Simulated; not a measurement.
AlCu: single-point calculation

AlCu (P-1, 10 atoms in the cell), computed with DFT, PBE, plane waves, PAW, no spin polarisation.

The structure derives from a Materials Project entry. Figures and captions count atoms from 1; the log counts them from 0 in places.

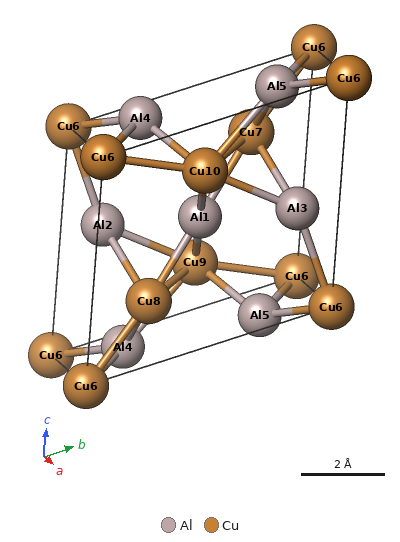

Fig. 1: The structure (ball-and-stick view of the cell of the calculation, set on other vectors, seen slightly off an axis; atoms are numbered from 1 in the order of the input). An atom can appear more than once, as a periodic image.

## Input file
```yaml
crystal:
  lattice:
    - [4.1035087929, 0.0, 0.0]
    - [-2.0513237412, 6.0432580417, 0.0]
    - [-2.1288764789, -2.1032576631, 5.6874857432]
  atoms:
    - { symbol: Al, position: [0.0, 0.5, 0.5] }
    - { symbol: Al, position: [0.3046817226, 0.4607056609, 0.1496979584] }
    - { symbol: Al, position: [0.6953182774, 0.5392943391, 0.8503020416] }
    - { symbol: Al, position: [0.6166534771, 0.9947408037, 0.2383945829] }
    - { symbol: Al, position: [0.3833465229, 0.0052591963, 0.7616054171] }
    - { symbol: Cu, position: [0.0, 0.0, 0.0] }
    - { symbol: Cu, position: [0.9829243689, 0.2409878742, 0.7248066257] }
    - { symbol: Cu, position: [0.0170756311, 0.7590121258, 0.2751933743] }
    - { symbol: Cu, position: [0.6628468565, 0.7719062431, 0.5538903571] }
    - { symbol: Cu, position: [0.3371531435, 0.2280937569, 0.4461096429] }
basis:
  ecutwfc: 420
kpoints:
  mp_grid: { grid: [10, 6, 6] }
hamiltonian:
  xc: pbe
scf:
  occupations: { method: gaussian, width: 0.1 }
  lower_state_search: standard
output:
  forces: true
  eigenvalues: true
  stress: true
```

Launched with:
```bash
dft run input.yaml --threads 2 --pin off --max-ram 5120MiB --backend cpu --events-out ev --progress --plain --runs-dir out
```

## Log
```
Engine: dft, aarch64-unknown-linux-gnu
Pseudopotentials: kind: paw
Pseudopotential: Al, paw, valence charge 3, recommended cutoff 420 eV (normal), Al.paw
Pseudopotential: Cu, paw, valence charge 19, recommended cutoff 420 eV (normal), Cu.paw
Functional definition: PBE
  parameter kappa = 0.804
  parameter beta = 0.06672455060314922
  exchange = pbe_x(kappa = kappa, mu = beta*pi^2/3)
  correlation = pbe_c(beta = beta)
Crystal: 10 atoms, lattice volume = 141.041 Å³
Basis set: ecut = 420 eV, 2771 PW (Γ), exchange–correlation on 60×90×90 points (8 copies of the dense FFT grid, shifted against one another)
Bands: 66, of which v1, the nominal top of the filled ones, is band 55 counted from 1 (54 counted from 0)
Symmetry: 2 space group operations
Space group: P-1 (ITA 2), of the structure as read, at distance tolerance 5.2e-5 Å
k-points: 184 of 360
Non-local potential: Al, projectors of the file, l = 0: 2, l = 1: 2, l = 2: 1
Non-local potential: Cu, projectors of the file, l = 0: 3, l = 1: 2, l = 2: 3, l = 3: 1
PAW form: soft (Blöchl's): semilocal exchange-correlation on the pseudo side does not see the compensation charge
PAW one-centre angular grid: Al, 110 points (default); XC on 64 Gauss nodes
PAW one-centre angular grid: Cu, 590 points (default); XC on 64 Gauss nodes
Initial density: superposition of atomic densities (neutral atoms: chi_scale 0, normalization atom), corrected by the library's trained network
Initial wavefunctions: pseudopotential atomic-orbital guess
Functional: x = pbe(κ = 0.804, μ = 0.2195149727645171), c = pbe(β = 0.06672455060314922)
SCF iter   1: F=—  HF=-35815.585377 eV  |F-HF|=—  |Δ(HF+E_count)|=         —  Δρ=3.38e-3  dr2=1.34e-2  ethr=1.77e-3  ⟨swp⟩=6.8  Hψ=48606  notcnv=0  defer=166
preconditioner: auto → Kerker (q_TF=auto, 2.618 Å⁻¹)  [metal: Δε(μ)=0.013 eV  Ē_g=7.407 eV  σ=0.100 eV  W_gap=0.07  n_scr=46 (ndim 8)  ℏωp=26.2 eV  f_vac=0.000  D(μ)=2.22/eV (n_scr^D=10)]
SCF iter   2: F=—  HF=-35815.584725 eV  |F-HF|=—  |Δ(HF+E_count)|=   6.52e-4  Δρ=1.22e-3  dr2=2.94e-3  ethr=1.22e-5  ⟨swp⟩=2.0  Hψ=19441  notcnv=0  defer=207
SCF iter   3: F=—  HF=-35815.584456 eV  |F-HF|=—  |Δ(HF+E_count)|=   2.69e-4  Δρ=8.30e-4  dr2=1.62e-3  ethr=2.68e-6  ⟨swp⟩=2.2  Hψ=15942  notcnv=0  defer=207
SCF iter   4: F=—  HF=-35815.584224 eV  |F-HF|=—  |Δ(HF+E_count)|=   2.32e-4  Δρ=1.90e-4  dr2=1.76e-4  ethr=1.47e-6  ⟨swp⟩=2.3  Hψ=15771  notcnv=0  defer=207
SCF iter   5: F=—  HF=-35815.584203 eV  |F-HF|=—  |Δ(HF+E_count)|=   2.07e-5  Δρ=2.77e-4  dr2=7.64e-5  ethr=1.60e-7  ⟨swp⟩=2.0  Hψ=17179  notcnv=0  defer=207
SCF iter   6: F=—  HF=-35815.584187 eV  |F-HF|=—  |Δ(HF+E_count)|=   1.66e-5  Δρ=9.65e-5  dr2=9.98e-6  ethr=6.95e-8  ⟨swp⟩=2.0  Hψ=17143  notcnv=0  defer=207
SCF iter   7: F=—  HF=-35815.584186 eV  |F-HF|=—  |Δ(HF+E_count)|=   8.51e-7  Δρ=2.26e-5  dr2=9.26e-7  ethr=9.07e-9  ⟨swp⟩=2.0  Hψ=16790  notcnv=0  defer=207
SCF iter   8: F=—  HF=-35815.584186 eV  |F-HF|=—  |Δ(HF+E_count)|=   4.77e-8  Δρ=7.57e-6  dr2=7.33e-8  ethr=9.09e-11  ⟨swp⟩=8.0  Hψ=53220  notcnv=0
SCF iter   9: F=-35815.584186 eV  HF=-35815.584186 eV  |F-HF|=4.44e-8  |Δ(HF+E_count)|=   7.90e-9  Δρ=6.53e-6  dr2=3.58e-8  ethr=6.66e-11  ⟨swp⟩=4.0  Hψ=37393  notcnv=0
SCF 1 converged in 9 iterations: F = -35815.584186 eV  dr2 = 3.58e-8
  greatest PAW one-centre occupation: 1.000 electrons in one spin orbital (limit 2), on the Cu atom at site 9 (counted from 0), in its partial waves of l = 0
SCF converged after 9 iterations
Free energy (F): -35815.584186 eV
Harris-Foulkes:  -35815.584186 eV  (|F-HF|=4.44e-8)
Internal energy: -35815.573032 eV  (E = F + TS)
E sigma→0 (E₀):  -35815.578609 eV
Entropy (-TS):   -0.011154 eV (-1.115 meV/atom)
Fermi energy:    11.916572 eV
--- Per-component energies (eV) ---
  E_band       = -2249.345855
  E_kinetic    = 1615.017782
  E_local      = -28350.467666  (includes V_loc(G=0)·N_el)
  E_nonlocal   = 1979.740396
  E_hartree    = 12741.361118
  E_xc         = -650.711644
  E_vxc        = -728.474725  (∫ρ·V_xc dr)
  E_paw        = -10634.777792  (= ΣΔE_a)
  E_vpaw       = -2247.873217  (= ΣTr[D̂ρ^β])
  E_aug_tail   = 0.001390  (compensation charges beyond the density's cutoff)
  E_ewald      = -12515.736617
  E_smearing   = -0.011154  (= −TS)
  E_closure    = -0.000000  (closes the sum)
  Σ components = -35815.584186   (vs F -35815.584186, Δ=0.00e0)
--- Forces (eV/Å), atoms counted from 1 ---
  atom   1  Al     0.00000000     0.00000000     0.00000000
  atom   2  Al    -0.00718465    -0.00314052     0.00120482
  atom   3  Al     0.00718465     0.00314052    -0.00120482
  atom   4  Al     0.00700185    -0.00253866     0.00279621
  atom   5  Al    -0.00700185     0.00253866    -0.00279621
  atom   6  Cu     0.00000000     0.00000000     0.00000000
  atom   7  Cu     0.00427809    -0.00222148     0.00142400
  atom   8  Cu    -0.00427809     0.00222148    -0.00142400
  atom   9  Cu     0.00175678    -0.00346914     0.00210168
  atom  10  Cu    -0.00175678     0.00346914    -0.00210168
  max |Σ_I F_I| component: 0.00e0 eV/Å
--- Stress (GPa, compression-positive) ---
       -0.179050       0.031945       0.952450
        0.031945       0.275806       0.025012
        0.952450       0.025013      -0.020477
  P = ⅓ Tr σ = 0.0254 GPa (0.254 kbar)
--- Band table (eV; the first three rows and the last of 184) ---
  k-point 0: bands = ["-101.8208", "-101.8208", "-101.7348", "-101.7347", "-101.6782", "-59.2079", "-59.2065", "-59.1739", "-59.1732", "-59.1565", "-59.1562", "-59.1223", "-59.1215", "-59.0962", "-59.0930", "-59.0912", "-59.0698", "-59.0690", "-59.0172", "-58.9934", "1.1300", "5.1818", "5.2314", "5.4314", "5.5660", "6.3450", "6.4512", "6.9905", "7.0732", "7.2335", "7.2943", "7.3893", "7.4374", "7.4918", "7.6209", "7.7639", "7.8485", "7.8509", "7.9377", "7.9604", "8.1330", "8.1446", "8.2586", "8.3218", "8.3919", "8.4513", "8.6642", "8.7177", "9.0023", "9.1978", "9.3240", "9.6742", "11.4133", "11.6953", "12.8287", "13.0984", "13.1880", "13.8578", "13.9263", "14.0753", "15.0702", "15.6441", "17.8703", "17.9793", "18.0167", "18.3054"]
  k-point 1: bands = ["-101.8208", "-101.8207", "-101.7348", "-101.7347", "-101.6782", "-59.2081", "-59.2064", "-59.1739", "-59.1732", "-59.1565", "-59.1561", "-59.1222", "-59.1215", "-59.0963", "-59.0928", "-59.0912", "-59.0699", "-59.0689", "-59.0173", "-58.9933", "1.2552", "4.2221", "5.0117", "5.6700", "5.9896", "6.4256", "6.6868", "7.0218", "7.1052", "7.2510", "7.3855", "7.3958", "7.4415", "7.4516", "7.6462", "7.6665", "7.7247", "7.8163", "8.0024", "8.1134", "8.1353", "8.1492", "8.3183", "8.4132", "8.4226", "8.4863", "8.6380", "8.6816", "8.9568", "9.2023", "9.4950", "10.0926", "11.1027", "11.9759", "12.3793", "12.5959", "13.0499", "13.7245", "13.9969", "14.5982", "15.7141", "16.0962", "16.6210", "16.9519", "17.2102", "17.6905"]
  k-point 2: bands = ["-101.8208", "-101.8207", "-101.7348", "-101.7347", "-101.6782", "-59.2084", "-59.2062", "-59.1739", "-59.1732", "-59.1565", "-59.1561", "-59.1222", "-59.1216", "-59.0963", "-59.0925", "-59.0912", "-59.0701", "-59.0688", "-59.0174", "-58.9933", "1.6186", "3.2125", "4.8024", "5.4639", "6.3694", "6.6848", "6.8118", "7.1110", "7.2380", "7.3550", "7.3811", "7.4126", "7.4266", "7.4738", "7.5372", "7.6388", "7.7203", "7.7819", "8.0319", "8.1153", "8.1808", "8.2903", "8.3542", "8.4444", "8.5755", "8.5822", "8.6196", "8.6259", "8.8706", "9.1761", "10.5303", "10.9088", "10.9410", "11.2226", "11.5635", "12.8718", "13.2493", "13.6706", "13.9607", "14.5158", "15.0730", "15.5184", "15.8321", "16.4366", "17.0373", "17.6497"]
  k-point 183: bands = ["-101.8208", "-101.8207", "-101.7348", "-101.7348", "-101.6782", "-59.2087", "-59.2069", "-59.1725", "-59.1725", "-59.1572", "-59.1569", "-59.1226", "-59.1224", "-59.0960", "-59.0919", "-59.0913", "-59.0702", "-59.0683", "-59.0173", "-58.9933", "3.9228", "4.0220", "5.1492", "5.3051", "5.4090", "5.5040", "6.2496", "7.1262", "7.2275", "7.3207", "7.3548", "7.5389", "7.5414", "7.5975", "7.7538", "7.8240", "7.9378", "7.9415", "7.9943", "8.0776", "8.1652", "8.2548", "8.2555", "8.3689", "8.4482", "8.5643", "8.5783", "8.6496", "8.7298", "8.7636", "8.8955", "9.7612", "9.8671", "10.1573", "11.1731", "12.1935", "12.5943", "12.6836", "13.0127", "13.6634", "13.7003", "16.4503", "16.5768", "17.4839", "17.5788", "18.1545"]
```

## Summary

```tsv
quantity	value
outcome	converged
space group (tolerance 0.01 Å)	P-1 (2)
electrons treated	110
free energy	−35815.5842 eV
Fermi energy	11.917 eV
gap on the k-point mesh	none (metallic)
pressure	0.03 GPa
largest force (length of the vector)	0.008 eV/Å
hardware	2 threads of Arm Neoverse V2, 24 GiB of memory available, shared host
wall time	51 s (CPU time 1.7 min)
peak memory	1.2 GiB
```

## Notes

Settings chosen away from the usual ones: scf.lower_state_search set to standard.
